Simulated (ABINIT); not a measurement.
# Band structure of SiO₂

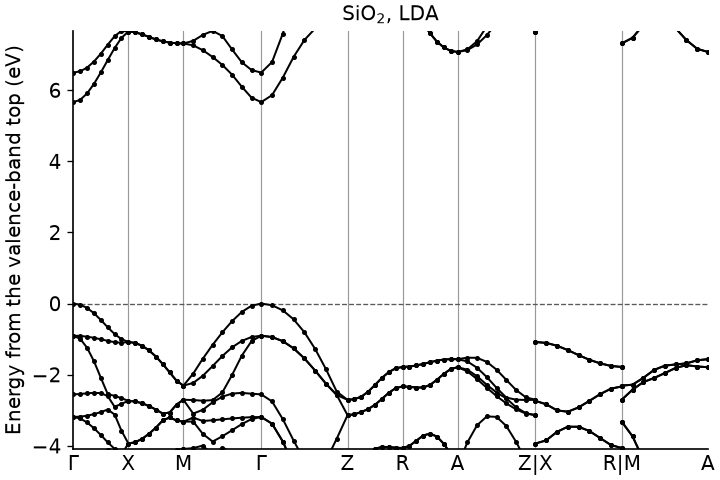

Stishovite (SiO₂), tetragonal, space group P4₂/mnm (No. 136), with a = 4.177 Å and c = 2.665 Å. The bands below were computed with LDA in ABINIT (a plane-wave cutoff of 980 eV). Dots are the computed points. Zero is the top of the valence band.

Both band edges lie at Γ on this path. The smallest gap on the path, 5.66 eV, is a vertical one to within 0.01 eV. Gaps from LDA tend to fall short of measured ones, often by a third or more.

Measured cost of this study's runs, whether or not they are used above (ABINIT, LDA, SiO2, 6 atoms, cutoff 36 Ha), all on 4 MPI ranks of Arm Neoverse V2, shared host:

| run | k-mesh | wall time |
| --- | --- | --- |
| SCF | 6×6×8 | 30 s |
| bands | – | 25 s |

Each time is that of one step. Some steps read the files of earlier runs, which need not all be listed here.
